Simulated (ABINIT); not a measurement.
# A GW chain in ABINIT: HgS (Cinnabar), part 3 of 3

Wanted: ground state, empty states, screening and self-energy for HgS (Cinnabar).

ABINIT 10.8.3; PBE and many-body steps on it, plane waves. Known limits of the many-body steps: not at the basis limit; screening head approximate; coarse k mesh.

So far. Step 4 (Empty states on the mesh, 3×3×1 mesh, 248 bands): On this mesh the gap is 1.431 eV. Step 5 (Screening, 3×3×1 mesh, 226 bands, screening to 95.2 eV): Local fields lower ε∞ by 14 %. On a Γ-centred mesh this coarse the value itself is usually too large, while a short band sum pulls it down.

## (6) Self-energy, 3×3×1 mesh, 226 bands, screening to 95.2 eV

The self-energy is evaluated for the states that the input lists, and the levels follow from it, in one-shot runs by the linearised quasiparticle equation.

This step: G0W0 on PBE with spin-orbit coupling, plane waves, norm-conserving pseudopotentials.

run.abi reads:

```
acell 3*1.0 Angstrom
rprim 
  4.145000000008 -0.000000000002 0.000000000000
  -2.072500000002 3.589675298694 0.000000000000
  0.000000000000 0.000000000000 9.496000000000
ntypat 2
znucl 80 16
natom 6
typat 1 1 1 2 2 2
xred 
  0.719800000000 0.000000000000 0.666666666667
  0.000000000000 0.719800000000 0.333333333333
  0.280200000000 0.280200000000 -0.000000000000
  0.488900000000 0.000000000000 0.166666666667
  0.000000000000 0.488900000000 0.833333333333
  0.511100000000 0.511100000000 0.500000000000
pp_dirpath "pseudos"
pseudos "Hg.upf, S.upf"
ecut 29
nspinor 2
ngkpt 3 3 1
nshiftk 1
shiftk 0 0 0
kptopt 1
chksymbreak 0
istwfk *1
occopt 1
irdwfk 1
optdriver 4
nband 226
gwcalctyp 0
ecutsigx 29
symsigma 0
nkptgw 1
kptgw 
  0.0000000000 0.0000000000 0.0000000000
bdgw 
  75 82
ecuteps 3.5
irdscr 1
ppmodel 1
indata_prefix "in"
outdata_prefix "out"
tmpdata_prefix "tmp"
```

Run with:

```bash
$ OMP_NUM_THREADS=1 mpirun -n 4 abinit run.abi > log
```

Numbers of over 12 decimals in the logs are rounded to 6 here.

The program printed:

```text
.Version 10.8.3 of ABINIT. v10.8.2 released Aug 2026.

 Symmetries : space group P3_2 2 1 (#154); Bravais hP (primitive hexag.)
[... echo of the input left out ...]
== DATASET  1 ==================================================================
-   mpi_nproc: 4, omp_nthreads: 1 (-1 if OMP is not activated)

--- !DatasetInfo
iteration_state: {dtset: 1, }
dimensions: {natom: 6, nkpt: 3, mband: 226, nsppol: 1, nspinor: 2, nspden: 1, mpw: 7195, }
cutoff_energies: {ecut:  29.0, pawecutdg:  -1.0, }
electrons: {nelect:   7.80000000E+01, charge:   0.00000000E+00, occopt:   1.00000000E+00, tsmear:   1.00000000E-02, }

 SIGMA: Calculation of the GW corrections

 Based on a program developped by R.W. Godby, V. Olevano, G. Onida, and L. Reining.
 Incorporated in ABINIT by V. Olevano, G.-M. Rignanese, and M. Torrent.
.Using double precision arithmetic ; gwpc =  8

[... cell and pseudopotentials left out ...]
--------------------------------------------------------------------------------

 ==== K-mesh for the wavefunctions ====
 Number of points in the irreducible wedge :     3
[... list of points left out ...]
 Together with  6 symmetry operations and time-reversal symmetry
 yields     9 points in the full Brillouin Zone.

 ==== Q-mesh for screening function ====
 Number of points in the irreducible wedge :     3
[... list of points left out ...]
 Together with  6 symmetry operations and time-reversal symmetry
 yields     9 points in the full Brillouin Zone.

 vcoul_init : cutoff-mode = AUXILIARY_FUNCTION
 q-points for optical limit:   1
     1)      0.000010    0.000020    0.000030
 setmesh: FFT mesh size selected  =    36x   36x   90
          total number of points  =       116640

 Number of electrons calculated from density =   78.0000; Expected =   78.0000
 average of density, n =  0.081805
 r_s =    1.4290
 omega_plasma =   27.5895 [eV]

 === KS Band Gaps ===
  >>>> For spin  1
   Minimum direct gap =   1.4309 [eV], located at k-point      :   0.0000  0.0000  0.0000
   Fundamental gap    =   1.4309 [eV], Top of valence bands at :   0.0000  0.0000  0.0000
                                       Bottom of conduction at :   0.0000  0.0000  0.0000
 SIGMA fundamental parameters:
 PLASMON POLE MODEL  1
 number of plane-waves for SigmaX                 7195
 number of plane-waves for SigmaC and W            309
 number of plane-waves for wavefunctions          7195
 number of bands                                   226
 number of independent spin polarizations            1
 number of spinorial components                      2
 number of k-points in IBZ                           3
 number of q-points in IBZ                           3
 number of symmetry operations                       6
 number of k-points in BZ                            9
 number of q-points in BZ                            9
 number of frequencies for dSigma/dE                 9
 frequency step for dSigma/dE [eV]                0.25
 number of omega for Sigma on real axis              0
 max omega for Sigma on real axis  [eV]           0.00
 zcut for avoiding poles [eV]                     0.10

 EPSILON^-1 parameters (SCR file):
 dimension of the eps^-1 matrix on file            309
 dimension of the eps^-1 matrix used               309
 number of plane-waves for wavefunctions          7195
 number of bands                                   226
 number of q-points in IBZ                           3
 number of frequencies                               2
 number of real frequencies                          1
 number of imag frequencies                          1

 matrix elements of self-energy operator (all in [eV])

 Perturbative Calculation

--- !SelfEnergy_ee
iteration_state: {dtset: 1, }
kpoint     : [   0.000,    0.000,    0.000, ]
spin       : 1
KS_gap     :    1.431
QP_gap     :    2.296
Delta_QP_KS:    0.865
data: !SigmaeeData |
     Band     E0 <VxcDFT>   SigX SigC(E0)      Z dSigC/dE  Sig(E)    E-E0       E
       75   5.561 -14.952 -17.907   2.906   0.785  -0.274 -14.991  -0.039   5.522
       76   5.561 -14.952 -17.908   2.906   0.785  -0.274 -14.991  -0.039   5.522
       77   5.571 -14.999 -17.964   2.919   0.785  -0.274 -15.035  -0.036   5.534
       78   5.571 -14.999 -17.964   2.919   0.785  -0.274 -15.035  -0.036   5.534
       79   7.001 -14.995 -11.570  -2.390   0.801  -0.248 -14.166   0.829   7.831
       80   7.001 -14.995 -11.570  -2.390   0.801  -0.248 -14.166   0.829   7.831
       81   8.857 -11.655  -7.520  -3.287   0.816  -0.226 -10.963   0.692   9.548
       82   8.857 -11.655  -7.540  -3.271   0.816  -0.226 -10.967   0.688   9.545

== END DATASET(S) ==============================================================
================================================================================

 -outvars: echo values of variables after computation  --------
           etotal      0.0000000000E+00
            nband         226
             nkpt           3
          spgroup         154
 [... the other variables as echoed above ...]

 Calculation completed.
```

Elapsed: 43 s, on 4 MPI ranks of Arm Neoverse V2, shared host; peak memory 1.6 GiB; 2.9 min of CPU time.

Numbers from this step:

* G0W0 gap on the points computed: 2.297 eV
* starting gap on the mesh: 1.431 eV
* k of the valence top: 0, 0, 0
* k of the conduction bottom: 0, 0, 0
* Z at the valence top: 0.785
* Z at the conduction bottom: 0.801
* least direct G0W0 gap on the computed points: 2.297 eV

The gap on the mesh goes from 1.43 eV to 2.30 eV, a correction of +0.87 eV.

Limits: finite bands, cutoff and mesh; screening head approximate; coarse k mesh. v1 is the top filled band, c1 the lowest empty one. The levels before and after the correction (eV, zero at the valence-band top of each column):

```
           conduction bottom  valence top
Kohn-Sham               1.43         0.00
     G0W0               2.30         0.00
```

```
             level  energy (eV)
Kohn-Sham  Γ v4-v3       -0.009
Kohn-Sham  Γ v2-v1        0.000
Kohn-Sham  Γ c1-c2        1.431
Kohn-Sham  Γ c3-c4        3.286
     G0W0  Γ v4-v3       -0.012
     G0W0  Γ v2-v1        0.000
     G0W0  Γ c1-c2        2.297
     G0W0  Γ c3-c4        4.014
```

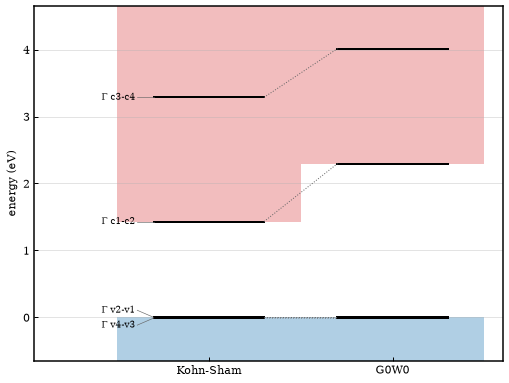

Levels before and after the correction. Shaded: valence and conduction bands.

## (7) Where the time went

Times are wall times on the hardware named with each run, good to a factor of about two.

```
                          step     time  share  memory (GiB)
                  ground state  3.2 min   19 %          0.55
bands along the symmetry lines  7.9 min   49 %           1.2
      empty states on the mesh  3.5 min   22 %          0.46
                     screening     60 s    6 %           2.0
                   self-energy     43 s    4 %           1.6
```

## (8) What came out

```
PBE gap                              : 1.39 eV, indirect (only 42 meV under the direct gap)
G0W0 gap on the mesh                 : 2.30 eV
G0W0 gap over the zone (rigid shift) : 2.26 eV
GW settings                          : 3×3×1 mesh, 226 bands, screening to 95.2 eV, Godby-Needs plasmon pole
known limits                         : not at the basis limit; screening head approximate; coarse k mesh
```

In words: G0W0 moves the gap on the mesh from 1.43 eV to 2.30 eV (+0.87 eV), with Z of 0.79 and 0.80 at the edges. The mesh misses the band edges by 0.04 eV in all; a rigid shift gives 2.26 eV for the zone. Local fields lower the RPA ε∞ on this mesh from 10.83 to 9.32; a Γ-centred mesh this coarse tends to raise both, most where the direct gap is narrow, while a short band sum lowers them. Only 1 of the mesh's irreducible points was corrected, so a valley elsewhere could overtake. The dearest step here is «bands along the symmetry lines». Bands and cutoff are finite, so the gap is not at the basis limit. The miss can reach some tenths of an eV and take either sign; the mesh is an error of its own. In the G0W0 run levels were corrected at 1 k point alone, so a gap called «on the mesh» is the least over those, and an edge elsewhere would be missed. The 3×3×1 mesh is coarse for this cell, which bears on the long-range parts of exchange and screening. The long-wavelength limit of the screening leaves out the non-local commutator, which shifts ε∞.

[Paths, hosts, dates, memory and timing lines, banners, echoed tables and standing remarks are left out of the program output.]

[Logs are printed without paths, hosts, clocks, repeated set-up lines and the standing remarks that a program may print on its own settings, such as how far it seeks lower states.]

[Runs of the session that timed out or met a known fault of the program may be left out.]

[Hosts, paths, dates, database ids (printed as entryN), source tags and the programs' standing remarks are cut or masked in the printed files.]

[G0W0 gaps are taken among the corrected bands and points alone; a level outside them can change the order at an edge.]

[Where the unnamed code stands beside ABINIT at settings called matched, ABINIT's density can come from a denser mesh and the files from another edition; pairs whose starting gaps differed by over 0.03 eV were left out, so agreement reads better than it is.]
